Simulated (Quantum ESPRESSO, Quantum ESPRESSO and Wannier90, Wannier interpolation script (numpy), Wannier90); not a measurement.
# Strain and the Hall conductivities of Ga2Pt

Aim: follow the Hall conductivities of Ga2Pt as the cell is strained.

Method: PBE, plane waves, spinors with spin–orbit coupling; Wannier interpolation, in Quantum ESPRESSO and Wannier90.

The database entry behind the starting cell differs from later determinations by our own check (0.1 to 0.3 % short, probably kX units), so it need not match the best structure at ambient conditions.

**1. Set-up**

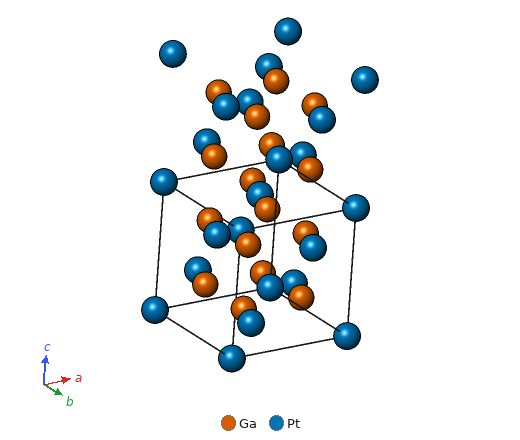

The starting structure, seen from a free direction (gallium orange, platinum blue). 1×1×2 cells are drawn. This picture shows the conventional cell, with its axes. Some periodic images of atoms are drawn too.

As a file:

```cif
data_structure
_symmetry_space_group_name_H-M 'P 1'
_symmetry_Int_Tables_number 1
_cell_length_a 4.1797
_cell_length_b 4.1797
_cell_length_c 4.1797
_cell_angle_alpha 60.000
_cell_angle_beta 60.000
_cell_angle_gamma 60.000
_cell_volume 51.63
loop_
_atom_site_label
_atom_site_type_symbol
_atom_site_fract_x
_atom_site_fract_y
_atom_site_fract_z
_atom_site_occupancy
Ga1 Ga 0.25000 0.25000 0.25000 1
Ga2 Ga 0.75000 0.75000 0.75000 1
Pt3 Pt 0.00000 0.00000 0.00000 1
```

The cell is taken from the Crystallography Open Database. 

**2. The state with spin–orbit coupling, Quantum ESPRESSO**

A spin Hall current needs spin–orbit coupling here, so the states are spinors from the start. The run fixes the density and the energy scale for the windows of the Wannier step.

scf.in reads:

```
&control
  calculation = 'scf', prefix = 'w', outdir = './tmp', pseudo_dir = './pseudo'
/
&system
  ibrav = 0, nat = 3, ntyp = 2
  ecutwfc = 71
  occupations = 'smearing', smearing = 'fd', degauss = 0.003675
  nbnd = 65
  noncolin = .true., lspinorb = .true.
/
&electrons
  conv_thr = 1e-09, mixing_beta = 0.4, mixing_mode = 'plain', electron_maxstep = 100
/
CELL_PARAMETERS angstrom
 0.00000000 2.95550000 2.95550000
 2.95550000 0.00000000 2.95550000
 2.95550000 2.95550000 0.00000000
ATOMIC_SPECIES
 Ga 1.0 Ga.upf
 Pt 1.0 Pt.upf
ATOMIC_POSITIONS crystal
 Ga 0.25000000 0.25000000 0.25000000
 Ga 0.75000000 0.75000000 0.75000000
 Pt 0.00000000 0.00000000 0.00000000
K_POINTS automatic
 6 6 6 0 0 0
```

Run with:

```bash
$ OMP_NUM_THREADS=1 mpirun -n 8 pw.x -nk 8 -in scf.in > scf.out
```

The log of the run:

```text
[excerpt: banner, timings and solver notes left out]
Program PWSCF v.7.5 starts
     bravais-lattice index     =            0
     lattice parameter (alat)  =       7.8985  a.u.
     unit-cell volume          =     348.4332 (a.u.)^3
     number of atoms/cell      =            3
     number of atomic types    =            2
     number of electrons       =        44.00
     number of Kohn-Sham states=           65
[...]
Called by electrons:
     Called by c_bands:
     Called by *egterg:
     Called by h_psi:
                                        0.00s GPU  (      87 calls)
     General routines
     Parallel routines
=------------------------------------------------------------------------------=
   JOB DONE.
=------------------------------------------------------------------------------=
=------------------------------------------------------------------------------=
   JOB DONE.
=------------------------------------------------------------------------------=
[key lines of the parts left out:]
!    total energy              =    -567.58959437 Ry
the Fermi energy is    14.7280 ev
convergence has been achieved in  11 iterations
```

Elapsed: 30 s, on 8 MPI ranks of Arm Neoverse V1, shared host.

Read from the output:

| Item | Value |
| --- | --- |
| Fermi energy | 14.73 eV |

The run, held to time reversal, converged; its Fermi energy lies at 14.73 eV on this program's zero.

**3. Non-self-consistent run**

This interface needs every point of a uniform mesh, without symmetry, and many empty states for the outer window.

nscf.in reads:

```
&control
  calculation = 'nscf', prefix = 'w', outdir = './tmp', pseudo_dir = './pseudo', verbosity = 'low'
/
&system
  ibrav = 0, nat = 3, ntyp = 2
  ecutwfc = 71
  occupations = 'smearing', smearing = 'fd', degauss = 0.003675
  nbnd = 98
  noncolin = .true., lspinorb = .true.
  nosym = .true., noinv = .true.
/
&electrons
  conv_thr = 1e-09, mixing_beta = 0.4, mixing_mode = 'plain', electron_maxstep = 100, diago_full_acc = .true.
/
CELL_PARAMETERS angstrom
 0.00000000 2.95550000 2.95550000
 2.95550000 0.00000000 2.95550000
 2.95550000 2.95550000 0.00000000
ATOMIC_SPECIES
 Ga 1.0 Ga.upf
 Pt 1.0 Pt.upf
ATOMIC_POSITIONS crystal
 Ga 0.25000000 0.25000000 0.25000000
 Ga 0.75000000 0.75000000 0.75000000
 Pt 0.00000000 0.00000000 0.00000000
K_POINTS crystal
64
 0.0000000000 0.0000000000 0.0000000000 0.01562500
 0.0000000000 0.0000000000 0.2500000000 0.01562500
 0.0000000000 0.0000000000 0.5000000000 0.01562500
 ... (the rest of the uniform mesh)
```

Run with:

```bash
$ OMP_NUM_THREADS=1 mpirun -n 8 pw.x -nk 8 -in nscf.in > nscf.out
```

The log of the run:

```text
[excerpt: banner, timings and solver notes left out]
[banner, memory and clock lines left out]
     bravais-lattice index     =            0
     lattice parameter (alat)  =       7.8985  a.u.
     unit-cell volume          =     348.4332 (a.u.)^3
     number of atoms/cell      =            3
     number of atomic types    =            2
     number of electrons       =        44.00
     number of Kohn-Sham states=           98
     kinetic-energy cutoff     =      71.0000  Ry
     charge density cutoff     =     284.0000  Ry
[...]
28.8740  28.8740  29.3721  29.3721  33.1090  33.1090  33.4095  33.4095
    33.8480  33.8480  36.8626  36.8626  39.7240  39.7240  40.0244  40.0244
    40.3427  40.3427  40.6199  40.6199  42.2432  42.2432  42.2646  42.2646
    42.6107  42.6107  44.8077  44.8077  44.9801  44.9801  45.2996  45.2996
    45.3485  45.3485
     the Fermi energy is    14.5657 ev
     (compare with:    14.7280 eV, computed in scf)
     XML data file, pseudopotentials, collected wavefunctions
                                        0.00s GPU  (     396 calls)
                                        0.00s GPU  (     396 calls)
```

Elapsed: 2.3 min, on 8 MPI ranks.

**4. Overlaps, projections and spin matrices**

Overlaps between neighbouring points give spreads and the position operator; the spin matrices serve the spin current.

pw2wan.in reads:

```
&inputpp
  outdir = './tmp', prefix = 'w', seedname = 'w'
  write_mmn = .true., write_amn = .true., write_spn = .true., spn_formatted = .true.
/
```

Run with:

```bash
$ OMP_NUM_THREADS=1 mpirun -n 8 pw2wannier90.x -in pw2wan.in > pw2wannier90.out
```

The log of the run:

```text
[excerpt: banner, timings and solver notes left out]
[banner, memory and clock lines left out]
     Reading nscf_save data
     ./tmp/w.save/
     IMPORTANT: XC functional enforced from input :
     Exchange-correlation= PBE
                           (   1   4   3   4   0   0   0)
     Any further DFT definition will be discarded
     Please, verify this is what you really want
     Reading collected, re-writing distributed wavefunctions
      Spin CASE ( non-collinear )
  Wannier mode is: standalone
  -----------------
  *** Reading nnkp
  -----------------
[...]
0.353553    0.353553    0.353553  1  1  1    1.000000
[... cut ...]
  *** Compute  A projections
  Number of local k points =       64
  AMN calculated
  ---------------
  *** Compute  M
  ---------------
  Number of local k points =       64
  MMN calculated
  ------------------
  *** Compute  Spin
  ------------------
  Number of local k points =       64
  SPIN calculated
  *** Orbital terms are not computed
  *** SHC terms are not computed
  ----------------
  *** Write bands
  ----------------
  *** Plot info is not printed
  *** Parity info is not printed
  ------------
  *** Stop pp
  ------------
     Internal routines:
     Internal routines:
```

It took 24 s on 8 MPI ranks; 3.2 min of CPU time.

**5. Wannier90**

The subspace is chosen for smoothness across the zone with the frozen states kept; with no localisation steps the functions are the projections of the trial orbitals on that subspace.

w.win reads:

```
num_wann = 34
num_bands = 70
exclude_bands = 1-28
dis_win_max = 44.55
dis_froz_max = 17.73
dis_num_iter = 100
dis_conv_tol = 1e-7
dis_mix_ratio = 0.8
num_iter = 0
conv_tol = 1e-6
conv_window = 4
num_print_cycles = 50
guiding_centres = true
spinors = true
spn_formatted = true
write_u_matrices = true
begin projections
f=0.250000,0.250000,0.250000:s;p
f=0.750000,0.750000,0.750000:s;p
f=0.000000,0.000000,0.000000:s;p;d
end projections
begin unit_cell_cart
ang
 0.00000000 2.95550000 2.95550000
 2.95550000 0.00000000 2.95550000
 2.95550000 2.95550000 0.00000000
end unit_cell_cart
begin atoms_frac
Ga 0.25000000 0.25000000 0.25000000
Ga 0.75000000 0.75000000 0.75000000
Pt 0.00000000 0.00000000 0.00000000
end atoms_frac
mp_grid = 4 4 4
begin kpoints
 0.0000000000 0.0000000000 0.0000000000
 0.0000000000 0.0000000000 0.2500000000
 0.0000000000 0.0000000000 0.5000000000
 ... (the rest of the uniform mesh)
end kpoints
```

Run with:

```bash
$ OMP_NUM_THREADS=1 mpirun -n 8 wannier90.x w > wannier90.out
```

The log of the run:

```text
[excerpt: banners, tables of k-points and intermediate centres left out]
                                    SYSTEM
                                    ------
                              Lattice Vectors (Ang)
                    a_1     0.000000   2.955500   2.955500
                    a_2     2.955500   0.000000   2.955500
                    a_3     2.955500   2.955500   0.000000
                   Unit Cell Volume:      51.63247  (Ang^3)
                        Reciprocal-Space Vectors (Ang^-1)
                    b_1    -1.062965   1.062965   1.062965
[...]
 All done: wannier90 exiting
```

Wannier90's subspace iteration was stopped at its cap, which is common practice; the check of the interpolation is the first test of the model.

This step gave:

```
gauge-invariant spread : 33.50 Å²
diagonal spread        : 0.01770 Å²
off-diagonal spread    : 25.44 Å²
total spread           : 58.96 Å²
```

Interpolated by postw90 (geninterp) along a path through the zone, the model misses the run's bands near the Fermi energy by 14 meV r.m.s. (50 meV at most).

**6. Berry-phase sums**

Now the model is summed over the zone. Several meshes show the convergence; the finer ones use the symmetry of the state to skip equivalent points.

A script takes Wannier90's subspace and gauge as they are, with no iterations of its own, and reads the exact spin matrices. Pairs of states closer than 0.02 eV are damped in the spin and orbital sums (the key broadening serves the optics alone). Meshes are rounded to multiples of the Wannier mesh, and the results are averaged over the point group, which imposes its zeros and equalities. The key l_leaves_out drops the listed p shells from the orbital operator. 

berry.in reads:

```
seed = w
model = wannier90
reduce_mesh = true
fermi_energy = 14.72805
temperature = 300
threads = 8
electrons = 16
meshes = 28 28 28  60 60 60  92 92 92
outer_window = 3.42 44.55
frozen_window = 3.42 17.73
l_leaves_out = 6  # p shells of the metals
broadening = 0.05
```

Run with:

```bash
$ python berry.py berry.in
```

The log of the run:

```text
Wannier interpolation of Berry-phase quantities

 bands 70, functions 34, k-points 64 (4 4 4), neighbours 8
 states in the outer window: 62 to 68; frozen: 14 to 20
 subspace: Omega_I = 33.4989 A^2 [...]; least singular value of the projections 1.95e-01; [...]; share on the trial orbitals 0.9256
 total spread 58.9561 A^2
   n      centre (A)                     spread (A^2)
   1    1.4778    1.4777    1.4777     1.5557
   2    1.4777    1.4778    1.4777     1.5557
   3    1.4778    1.4777    1.4778     1.8425
   4    1.4778    1.4777    1.4777     1.8425
   5    1.4778    1.4777    1.4777     1.8425
   6    1.4778    1.4778    1.4778     1.8425
[...]
sums are averaged over 96 operations of the point group (48 with time reversal)
 Fermi level of the model for 16 electrons at 300 K: 14.7283 eV (+0 meV from the typed one)
 model ready after 3 s

 anomalous Hall conductivity at the Fermi level (S/cm)
   mesh            T = 0: yz          zx          xy    |  T: yz          zx          xy       seconds   points summed
   28   28   28          0.0         0.0         0.0  |         0.0         0.0         0.0       8.3     21952
   60   60   60          0.0         0.0         0.0  |         0.0         0.0         0.0       3.3      7680
   92   92   92          0.0         0.0         0.0  |         0.0         0.0         0.0       8.9     23296
 mesh 28 28 28: spin Hall z:xy x:yz y:zx     580.5     580.5     580.5; orbital     295.0     295.0     295.0; Nernst   0.000   0.000   0.000
 mesh 60 60 60: spin Hall z:xy x:yz y:zx     573.6     573.6     573.6; orbital     295.0     295.0     295.0; Nernst   0.000   0.000   0.000
 mesh 92 92 92: spin Hall z:xy x:yz y:zx     575.0     575.0     575.0; orbital     295.1     295.1     295.1; Nernst   0.000   0.000   0.000
 largest part removed by the averaging on the shifted mesh 28 28 28 (noise of model and mesh): ahc 0, shc 6, ohc 2

 at the Fermi level, T = 300 K: states below 16.000, density of states 1.132 /eV a cell
[...]
plasma energies xx yy zz (eV):    7.886    7.886    7.886
[...]
spin Hall conductivity ((hbar/e) S/cm); rows current, columns field
   x         0.0        0.0        0.0
             0.0        0.0      575.0
             0.0     -575.0        0.0
   y         0.0        0.0     -575.0
             0.0        0.0        0.0
           575.0        0.0        0.0
   z         0.0      575.0        0.0
          -575.0        0.0        0.0
             0.0        0.0        0.0
 orbital (atom-centred) Hall conductivity ((hbar/e) S/cm); rows current, columns field
   x         0.0        0.0        0.0
             0.0        0.0      295.1
             0.0     -295.1        0.0
   y         0.0        0.0     -295.1
             0.0        0.0        0.0
           295.1        0.0        0.0
   z         0.0      295.1        0.0
          -295.1        0.0        0.0
             0.0        0.0        0.0
[...]
done after 24 s
```

Elapsed: 24 s, on 8 threads; peak memory 0.39 GiB; 2.9 min of CPU time.

The model follows the run's bands within 1.5 eV of the Fermi energy to 14 meV r.m.s. and 50 meV at worst, inside the 50 and 400 meV that were set as limits.

On the meshes from coarse to fine the spin Hall component z:xy at 300 K reads 580, 574 and 575 (hbar/e) S/cm. The last step changes it by under 1 %, so at the Fermi energy the sum has settled for this model.

T = 300 K, mesh [92, 92, 92]. Table of spin Hall conductivity, z:xy = x:yz = y:zx by shift of the Fermi energy, zero at the neutral filling:

```
shift of the Fermi energy (eV)  spin Hall conductivity, z:xy = x:yz = y:zx ((hbar/e) S/cm)
                          -1.4                                                         555
                          -1.2                                                         534
                          -1.0                                                         518
                          -0.8                                                         508
                          -0.6                                                         505
                          -0.4                                                         516
                          -0.2                                                         538
                           0.0                                                         575
                           0.2                                                         627
                           0.4                                                         692
                           0.6                                                         745
                           0.8                                                         711
                           1.0                                                         577
                           1.2                                                         379
                           1.4                                                         296
```

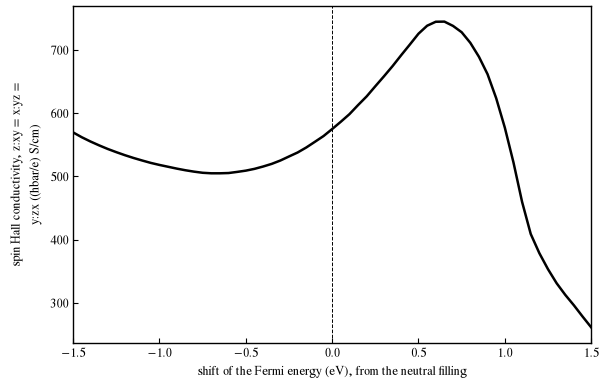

Spin Hall conductivity, z:xy = x:yz = y:zx, plotted against shift of the Fermi energy.

**7. SCF on spinors, Quantum ESPRESSO**

The cell is changed (volume strain -0.060, counted from the unstrained cell), and the chain is run anew.

The cell differs from the one that the last finished run ended in (a 4.180 → 4.094 Å, b 4.180 → 4.094 Å, c 4.180 → 4.094 Å).

scf.in: that of step 2 with these lines changed.

```diff
@@ -14,5 +14,5 @@
 CELL_PARAMETERS angstrom
- 0.00000000 2.95550000 2.95550000
- 2.95550000 0.00000000 2.95550000
- 2.95550000 2.95550000 0.00000000
+ 0.00000000 2.89516674 2.89516674
+ 2.89516674 0.00000000 2.89516674
+ 2.89516674 2.89516674 0.00000000
 ATOMIC_SPECIES
```

Run with:

```bash
$ OMP_NUM_THREADS=1 mpirun -n 8 pw.x -nk 8 -in scf.in > scf.out
```

The log of the run:

```text
[excerpt: banner, timings and solver notes left out]
[banner, memory and clock lines left out]
     bravais-lattice index     =            0
     lattice parameter (alat)  =       7.7373  a.u.
     unit-cell volume          =     327.5272 (a.u.)^3
     number of atoms/cell      =            3
     number of atomic types    =            2
     number of electrons       =        44.00
     number of Kohn-Sham states=           65
[...]
The total energy is F=E-TS. E is the sum of the following terms:
     one-electron contribution =    -186.71373927 Ry
     hartree contribution      =     130.49646022 Ry
     xc contribution           =    -131.71248704 Ry
     ewald contribution        =    -379.64409043 Ry
     convergence has been achieved in  11 iterations
     XML data file, charge density, pseudopotentials, collected wavefunctions
                                        0.00s GPU  (      97 calls)
                                        0.00s GPU  (      97 calls)
[key lines of the parts left out:]
!    total energy              =    -567.57416586 Ry
the Fermi energy is    15.9601 ev
```

The job ended after 30 s (8 MPI ranks).

This step gave:

```yaml
fermi_energy: 15.96 eV
```

The run, held to time reversal, converged; its Fermi energy lies at 15.96 eV on this program's zero.

**8. Wannier90**

Wannier90 is run for this member, with no localisation steps.

w.win: that of step 5 with these lines changed.

```diff
@@ -3,4 +3,4 @@
 exclude_bands = 1-28
-dis_win_max = 44.55
-dis_froz_max = 17.73
+dis_win_max = 46.93
+dis_froz_max = 18.96
 dis_num_iter = 100
@@ -23,5 +23,5 @@
 ang
- 0.00000000 2.95550000 2.95550000
- 2.95550000 0.00000000 2.95550000
- 2.95550000 2.95550000 0.00000000
+ 0.00000000 2.89516674 2.89516674
+ 2.89516674 0.00000000 2.89516674
+ 2.89516674 2.89516674 0.00000000
 end unit_cell_cart
```

Run with:

```bash
$ OMP_NUM_THREADS=1 mpirun -n 8 wannier90.x w > wannier90.out
```

The log of the run:

```text
[excerpt: banners, tables of k-points and intermediate centres left out]
                                    SYSTEM
                                    ------
                              Lattice Vectors (Ang)
                    a_1     0.000000   2.895167   2.895167
                    a_2     2.895167   0.000000   2.895167
                    a_3     2.895167   2.895167   0.000000
                   Unit Cell Volume:      48.53452  (Ang^3)
                        Reciprocal-Space Vectors (Ang^-1)
                    b_1    -1.085116   1.085116   1.085116
[...]
 All done: wannier90 exiting
```

Wannier90's subspace iteration was stopped at its cap, which is common practice; the check of the interpolation is the first test of the model.

Numbers from this step:

| Quantity | Value |
| --- | --- |
| gauge-invariant spread | 32.48 Å² |
| diagonal spread | 0.007365 Å² |
| off-diagonal spread | 23.91 Å² |
| total spread | 56.40 Å² |

Interpolated by postw90 (geninterp) along a path through the zone, the model misses the run's bands near the Fermi energy by 14 meV r.m.s. (49 meV at most).

[end of part 1 of 2]

[Logs and program files are shortened in this print: banners, set-up blocks, solver, clock and traceback lines can be left out without a mark of their own.]

[Logs are printed without paths, hosts, clocks, repeated set-up lines and the standing remarks that a program may print on its own settings, such as how far it seeks lower states.]

[Hosts, paths, dates, database ids (printed as entryN), source tags and the programs' standing remarks are cut or masked in the printed files.]

[Where a cell is said to come from a database of computed structures, the database is the Materials Project.]

[Lattice constants of own cells that a recipe calls measured were typed without a cited source.]
